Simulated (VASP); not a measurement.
# GW on CdTe

Aim: the quasiparticle gap of CdTe, and what it costs to get it. The cell is of the zinc-blende type, one of the forms listed for this formula. The start is a cell from a database of measured crystal structures.

Method: PBE; plane waves and PAW (Cd_GW, Te_GW), in the first sound run; inputs show where later runs differ, in VASP 6.6.1.

### Step 1. The structure

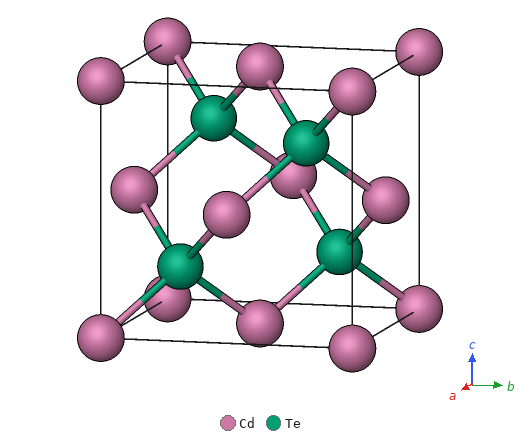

The cell as given, slightly off an axis (cadmium pink, tellurium teal). This picture shows the conventional cell, with its axes. Bonds to atoms that aren't drawn are left out. Some periodic images of atoms are drawn too.

### Step 2. Empty bands, k-mesh 4×4×4

The next step needs empty bands that the ground-state run didn't converge, so the Hamiltonian is diagonalised exactly for NBANDS bands, in a single step. LOPTICS writes the k-derivatives of the orbitals (WAVEDER), which give the long-wavelength limit of the screening.

Input file INCAR:

```
SYSTEM = CdTe
PREC = Accurate
ENCUT = 300
ISMEAR = 0
SIGMA = 0.01
LREAL = .FALSE.
GGA = PE
NBANDS = 160
ALGO = Exact
NELM = 1
LWAVE = .TRUE.
LCHARG = .FALSE.
LOPTICS = .TRUE.
NEDOS = 1000
CSHIFT = 0.1
```

Input file POSCAR:

```
CdTe
1.0
    0.0000000000      3.2400000000      3.2400000000
    3.2400000000      0.0000000000      3.2400000000
    3.2400000000      3.2400000000      0.0000000000
Cd Te
1 1
Direct
    0.0000000000      0.0000000000      0.0000000000
    0.2500000000      0.2500000000      0.2500000000
```

Input file KPOINTS:

```
Automatic mesh
0
Gamma
4 4 4
0 0 0
```

Potentials, in the order of the species: Cd_GW and Te_GW (PBE family, release 64).

Started as:

```console
$ mpirun -np 8 vasp_std
```

The log of the run:

```text
[banner, memory and clock lines left out]
running    8 mpi-ranks, on    1 nodes
 distrk:  each k-point on    8 cores,    1 groups
 distr:  one band on    1 cores,    8 groups

 POSCAR found type information on POSCAR CdTe
 POSCAR found :  2 types and       2 ions
|                                                                             |
|           W    W    AA    RRRRR   N    N  II  N    N   GGGG   !!!           |
|           W    W   A  A   R    R  NN   N  II  NN   N  G    G  !!!           |
|           W    W  A    A  R    R  N N  N  II  N N  N  G       !!!           |
|           W WW W  AAAAAA  RRRRR   N  N N  II  N  N N  G  GGG   !            |
|           WW  WW  A    A  R   R   N   NN  II  N   NN  G    G                |
|           W    W  A    A  R    R  N    N  II  N    N   GGGG   !!!           |
|                                                                             |
|     For optimal performance we recommend to set                             |
|       NCORE = 2 up to number-of-cores-per-socket                            |
|     NCORE specifies how many cores store one orbital (NPAR=cpu/NCORE).      |
|     This setting can greatly improve the performance of VASP for DFT.       |
|     The default, NCORE=1 might be grossly inefficient on modern             |
|     multi-core architectures or massively parallel machines. Do your        |
|     Unfortunately you need to use the default for GW and RPA                |
|     calculations (for HF NCORE is supported but not extensively tested      |
|     yet).                                                                   |
|                                                                             |

 LDA part: xc-table for (Slater+PW92), standard interpolation
 found WAVECAR, reading the header
  number of bands has changed, file:    15 present:   160
  trying to continue reading WAVECAR, but it might fail
 POSCAR, INCAR and KPOINTS ok, starting setup
 FFT: planning ... GRIDC
 FFT: planning ... GRID_SOFT
 FFT: planning ... GRID
 reading WAVECAR
 random initialization beyond band           15
 the WAVECAR file was read successfully
 initial charge from wavefunction
 entering main loop
       N       E                     dE             d eps       ncg     rms          rms(c)
DIA:   1    -0.474113555220E+01   -0.47411E+01    0.00000E+00     0   0.000E+00
   1 F= -.47411356E+01 E0= -.47411356E+01  d E =-.205634E-17
 writing wavefunctions
 optical routines
 imaginary and real dielectric function
 recalculating local potential from charge density
 direction            1
 direction            2
 direction            3
```

Elapsed: 3 s, on 8 MPI ranks of AMD EPYC 9R45, shared host; peak memory 0.92 GiB; 18 s of CPU time.

Lines that name or quote the potential files are left out of all logs, and their timing lines are given in words.

OUTCAR, selected parts (step 2):

```text
ion  position               nearest neighbor table
   1  0.000  0.000  0.000-   2 2.81   2 2.81   2 2.81   2 2.81
   2  0.250  0.250  0.250-   1 2.81   1 2.81   1 2.81   1 2.81

  LATTYP: Found a face centered cubic cell.
 ALAT       =     6.4800000000

 Subroutine GETGRP returns: Found 24 space group operations
 (whereof 24 operations were pure point group operations)

The static configuration has the point symmetry T_d .

 Found      8 irreducible k-points:

   k-points           NKPTS =      8   k-points in BZ     NKDIM =      8   number of bands    NBANDS=    160

   dimension x,y,z NGX =    28 NGY =   28 NGZ =   28
   dimension x,y,z NGXF=    56 NGYF=   56 NGZF=   56

   ENCUT  =  300.0 eV  22.05 Ry    4.70 a.u.   6.47  6.47  6.47*2*pi/ulx,y,z

   NELECT =      18.0000    total number of electrons

 k-points in reciprocal lattice and weights: Automatic mesh
   0.00000000  0.00000000  0.00000000       0.016
   0.25000000  0.00000000  0.00000000       0.125
   0.50000000  0.00000000  0.00000000       0.062
   0.25000000  0.25000000  0.00000000       0.094
   0.50000000  0.25000000  0.00000000       0.375
  -0.25000000  0.25000000  0.00000000       0.188
   0.50000000  0.50000000  0.00000000       0.047
  -0.25000000  0.50000000  0.25000000       0.094

 average (electrostatic) potential at core
       1 -68.7342       2 -90.3239

 E-fermi :   3.4048

 k-point     1 :       0.0000    0.0000    0.0000
  band No.  band energies     occupation
    ...
      5      -4.6964      2.00000
      6      -4.6964      2.00000
      7       3.3478      2.00000
      8       3.3478      2.00000
      9       3.3478      2.00000
     10       4.0988      0.00000
     11       7.9379      0.00000
     12       7.9379      0.00000
     13       7.9379      0.00000
     14      10.7933      0.00000
    ...

 k-point     2 :       0.2500    0.0000    0.0000
  band No.  band energies     occupation
    ...
      5      -4.6965      2.00000
      6      -4.6965      2.00000
      7       0.6123      2.00000
      8       2.9171      2.00000
      9       2.9171      2.00000
     10       5.3185      0.00000
     11       8.4905      0.00000
     12       8.4905      0.00000
     13       8.7020      0.00000
     14      11.6217      0.00000
    ...

 k-point     3 :       0.5000    0.0000    0.0000
  band No.  band energies     occupation
    ...
      5      -4.6868      2.00000
      6      -4.3395      2.00000
      7      -1.0912      2.00000
      8       2.5693      2.00000
      9       2.5693      2.00000
     10       5.1468      0.00000
     11       8.5322      0.00000
     12       8.5323      0.00000
     13      10.4038      0.00000
     14      11.9778      0.00000
    ...

  Total        1.1308754      1.1308754      1.1308754     -0.0000000      0.0000000      0.0000000
  in kB       26.6354676     26.6354676     26.6354676     -0.0000000      0.0000000      0.0000000
  external PRESSURE =      26.6354676 kB  Pullay stress =       0.0000000 kB

  energy-cutoff  :      300.00
  volume of cell :       68.02
      direct lattice vectors                 reciprocal lattice vectors
     0.000000000  3.240000000  3.240000000    -0.154320988  0.154320988  0.154320988
     3.240000000  0.000000000  3.240000000     0.154320988 -0.154320988  0.154320988
     3.240000000  3.240000000  0.000000000     0.154320988  0.154320988 -0.154320988

 POSITION                                       TOTAL-FORCE (eV/Angst)
 -----------------------------------------------------------------------------------
      0.00000      0.00000      0.00000        -0.000000     -0.000000     -0.000000
      1.62000      1.62000      1.62000         0.000000      0.000000      0.000000
 -----------------------------------------------------------------------------------
    total drift:                                0.000001      0.000001      0.000001

  FREE ENERGIE OF THE ION-ELECTRON SYSTEM (eV)
  ---------------------------------------------------
  free  energy   TOTEN  =        -4.7411355522 eV

  energy  without entropy=       -4.7411355522  energy(sigma->0) =       -4.74113555

 plasma frequency squared (from intraband transitions) (eV^2)
  --------------------------------------------------------------------------------------
       0.000       0.000       0.000
       0.000       0.000       0.000
       0.000       0.000       0.000

[... 3 further parts left out ...]
```

WAVECAR now holds 160 bands for 18 electrons. Its independent-particle dielectric tensor has xx, yy, zz = 28.1, 28.1, 28.1 on this mesh, which isn't tested for convergence in mesh or bands and lacks local fields.

### Step 3. G0W0, k-mesh 4×4×4

This step: G0W0 on PBE; plane waves and PAW (Cd_GW, Te_GW) (VASP 6.6.1).

G0W0 keeps orbitals and screening fixed and shifts each of the lowest NBANDSGW levels once.

Input file INCAR:

```
SYSTEM = CdTe
PREC = Accurate
ENCUT = 300
ISMEAR = 0
SIGMA = 0.01
LREAL = .FALSE.
GGA = PE
NBANDS = 160
ALGO = EVGW0
NELMGW = 1
ENCUTGW = 100
NOMEGA = 48
PRECFOCK = Fast
NBANDSGW = 24
LWAVE = .FALSE.
LCHARG = .FALSE.
```

POSCAR is that of step 2.

KPOINTS is that of step 2.

Started as:

```console
$ mpirun -np 8 vasp_std
```

The log of the run:

```text
[banner, memory and clock lines left out]
running    8 mpi-ranks, on    1 nodes
 distrk:  each k-point on    8 cores,    1 groups
 distr:  one band on    1 cores,    8 groups

 POSCAR found type information on POSCAR CdTe
 POSCAR found :  2 types and       2 ions
 [... a notice as in an earlier step ...]

|                                                                             |
|           W    W    AA    RRRRR   N    N  II  N    N   GGGG   !!!           |
|           W    W   A  A   R    R  NN   N  II  NN   N  G    G  !!!           |
|           W    W  A    A  R    R  N N  N  II  N N  N  G       !!!           |
|           W WW W  AAAAAA  RRRRR   N  N N  II  N  N N  G  GGG   !            |
|           WW  WW  A    A  R   R   N   NN  II  N   NN  G    G                |
|           W    W  A    A  R    R  N    N  II  N    N   GGGG   !!!           |
|                                                                             |
|     The default for ENCUTGWSOFT is different in this version of VASP.       |
|     please manually set ENCUTGWSOFT =100 in the INCAR file.                 |
|                                                                             |

 LDA part: xc-table for (Slater+PW92), standard interpolation
 found WAVECAR, reading the header
 POSCAR, INCAR and KPOINTS ok, starting setup
 FFT: planning ... GRIDC
 FFT: planning ... GRID_SOFT
 FFT: planning ... GRID
 reading WAVECAR
 the WAVECAR file was read successfully
 initial charge from wavefunction
 available memory per node:     33.90 GB, setting MAXMEM to     34712

 The Fermi energy was updated, please check that it is located mid-gap
 values below the HOMO (VB) or above the LUMO (CB) will cause erroneous energies
 E-fermi :   3.7233

 calculate exact exchange contribution
 the WAVEDER file was read successfully
energies w=
    0.000    0.000    0.332    0.000    0.663    0.000    0.991    0.000
    1.315    0.000    1.635    0.000    1.949    0.000    2.258    0.000
    2.561    0.000    2.858    0.000    3.149    0.000    3.436    0.000
    3.719    0.000    3.999    0.000    4.276    0.000    4.552    0.000
    4.828    0.000    5.104    0.000    5.383    0.000    5.665    0.000
    5.952    0.000    6.245    0.000    6.547    0.000    6.860    0.000
    7.185    0.000    7.525    0.000    7.884    0.000    8.265    0.000
    8.673    0.000    9.111    0.000    9.588    0.000   10.110    0.000
   10.688    0.000   11.334    0.000   12.063    0.000   12.897    0.000
   13.864    0.000   15.002    0.000   16.363    0.000   18.027    0.000
   20.109    0.000   22.790    0.000   26.375    0.000   31.408    0.000
   38.971    0.000   51.576    0.000   76.672    0.000  150.530    0.000
 responsefunction array rank=     176
 LDA part: xc-table for (Slater+PW92), standard interpolation

 min. memory requirement per mpi rank    121.4 MB, per node    971.2 MB

 allocating   6 responsefunctions rank=   176
 shmem allocating  48 responsefunctions rank=   176
 response function shared by NCSHMEM nodes    1
 Doing            6  frequencies on each core in blocks of           48
NQ=   1    0.0000    0.0000    0.0000,
|.........|.........|.........|.........|.........|.........|.........|.........
 performed        235000 updates of chi_q(r,r)
 total number of BLAS operations         53.78 Gflops
NQ=   2    0.2500    0.0000    0.0000,
|.........|.........|.........|.........|.........|.........|.........|.........
 performed        685000 updates of chi_q(r,r)
 total number of BLAS operations        134.86 Gflops
NQ=   3    0.5000    0.0000    0.0000,
|.........|.........|.........|.........|.........|.........|.........|.........
 performed       1073000 updates of chi_q(r,r)
 total number of BLAS operations        210.59 Gflops
NQ=   4    0.2500    0.2500    0.0000,
|.........|.........|.........|.........|.........|.........|.........|.........
 performed       1523000 updates of chi_q(r,r)
 total number of BLAS operations        290.59 Gflops
NQ=   5    0.5000    0.2500    0.0000,
|.........|.........|.........|.........|.........|.........|.........|.........
 performed       2142000 updates of chi_q(r,r)
 total number of BLAS operations        408.11 Gflops
NQ=   6   -0.2500    0.2500    0.0000,
|.........|.........|.........|.........|.........|.........|.........|.........
 performed       2699000 updates of chi_q(r,r)
 total number of BLAS operations        516.74 Gflops
NQ=   7    0.5000    0.5000    0.0000,
|.........|.........|.........|.........|.........|.........|.........|.........
 performed       3041000 updates of chi_q(r,r)
 total number of BLAS operations        578.46 Gflops
NQ=   8   -0.2500    0.5000    0.2500,
|.........|.........|.........|.........|.........|.........|.........|.........
 performed       3476000 updates of chi_q(r,r)
 total number of BLAS operations        663.16 Gflops
 resolving degeneracies of screened two electron integrals

 calculate QP shifts <psi_nk| G(iteration)W_0 |psi_nk>: iteration 1
 entering main loop
```

The job ended after 26 s (8 MPI ranks; peak memory 1.3 GiB; 3.1 min of CPU time).

From OUTCAR (step 3):

```text
The static configuration has the point symmetry T_d .

 Found      8 irreducible k-points:

   k-points           NKPTS =      8   k-points in BZ     NKDIM =     64   number of bands    NBANDS=    160

   NELECT =      18.0000    total number of electrons

 E-fermi :   3.7233

 QP shifts <psi_nk| G(iteration)W_0 |psi_nk>: iteration 1
 for sc-GW calculations column KS-energies equals QP-energies in previous step
 and V_xc(KS)=  KS-energies - (<T + V_ion + V_H > + <T+V_H+V_ion>^1  + <V_x>^1)
 k-point   1 :       0.0000    0.0000    0.0000
  band No.  KS-energies  QP-energies   sigma(KS)   V_xc(KS)     V^pw_x(r,r')   Z            occupation Imag(sigma)
    ...
      6      -4.6964      -6.3921     -17.9627     -15.4981     -23.1852       0.6880       2.0000       0.2386
      7       3.3478       2.8312     -11.9900     -11.2990     -13.3291       0.7476       2.0000       0.1091
      8       3.3478       2.8312     -11.9900     -11.2990     -13.3291       0.7476       2.0000       0.1091
      9       3.3478       2.8312     -11.9900     -11.2990     -13.3291       0.7476       2.0000       0.1091
     10       4.0988       4.2995      -9.4061      -9.6705      -5.7442       0.7590       0.0000      -0.0386
     11       7.9379       8.0354      -8.7601      -8.8900      -4.6466       0.7505       0.0000      -0.0683
     12       7.9379       8.0354      -8.7601      -8.8900      -4.6466       0.7505       0.0000      -0.0683
     13       7.9379       8.0354      -8.7601      -8.8900      -4.6466       0.7505       0.0000      -0.0683
    ...

 k-point   2 :       0.2500    0.0000    0.0000
  band No.  KS-energies  QP-energies   sigma(KS)   V_xc(KS)     V^pw_x(r,r')   Z            occupation Imag(sigma)
    ...
      6      -4.6965      -6.3887     -17.9606     -15.4982     -23.1877       0.6872       2.0000       0.2395
      7       0.6123       0.0078     -11.1953     -10.3510     -13.0449       0.7160       2.0000       0.1419
      8       2.9171       2.3671     -11.7487     -11.0098     -13.1603       0.7443       2.0000       0.1109
      9       2.9171       2.3671     -11.7487     -11.0098     -13.1603       0.7443       2.0000       0.1109
     10       5.3185       5.4736      -9.3525      -9.5567      -5.5876       0.7596       0.0000      -0.0442
     11       8.4905       8.6012      -8.7904      -8.9387      -4.5514       0.7466       0.0000      -0.0794
     12       8.4905       8.6012      -8.7904      -8.9387      -4.5514       0.7466       0.0000      -0.0794
     13       8.7020       8.7737      -8.7483      -8.8449      -4.4971       0.7425       0.0000      -0.0908
    ...

 k-point   3 :       0.5000    0.0000    0.0000
  band No.  KS-energies  QP-energies   sigma(KS)   V_xc(KS)     V^pw_x(r,r')   Z            occupation Imag(sigma)
    ...
      6      -4.3395      -5.8504     -17.3620     -15.1712     -22.5117       0.6896       2.0000       0.3055
      7      -1.0912      -1.7617     -10.5558      -9.5863     -13.1490       0.6916       2.0000       0.2335
      8       2.5693       1.9967     -11.6006     -10.8231     -13.1096       0.7365       2.0000       0.1130
      9       2.5693       1.9967     -11.6006     -10.8231     -13.1096       0.7365       2.0000       0.1130
     10       5.1468       5.2651      -9.1663      -9.3216      -5.4001       0.7623       0.0000      -0.0450
     11       8.5322       8.5952      -8.5060      -8.5904      -4.3141       0.7466       0.0000      -0.0806
     12       8.5322       8.5952      -8.5060      -8.5904      -4.3141       0.7466       0.0000      -0.0806
     13      10.4038      10.2417      -7.3192      -7.0981      -2.6974       0.7335       0.0000      -0.1621
    ...

[... 7 parts as in an earlier step ...]

[... 5 further parts left out ...]
```

Numbers from this step:

```yaml
quasiparticle_gap_on_the_mesh: 1.468 eV
smallest_direct_quasiparticle_gap_on_the_mesh: 1.468 eV
gap_of_the_starting_orbitals_on_the_mesh: 0.7510 eV
```

GW takes the gap from 0.751 to 1.468 eV. Spin-orbit coupling is left out. The value holds for 160 bands, ENCUTGW = 100 eV and this mesh, and isn't shown to be converged in them.

(Continued in part 2 of 3.)

[Lines on the potential files, build, host, timing and source positions are cut from VASP's logs without a mark.]

[Logs are printed without paths, hosts, clocks, repeated set-up lines and the standing remarks that a program may print on its own settings, such as how far it seeks lower states.]

[Hosts, paths, dates, database ids (printed as entryN), source tags and the programs' standing remarks are cut or masked in the printed files.]

[Pressures printed for these runs are not shown converged in the cutoff: they can be off by several GPa and have the wrong sign.]

[In band tables of VASP the shares of atoms and orbitals are scaled to a sum of 1 inside the atoms' spheres.]
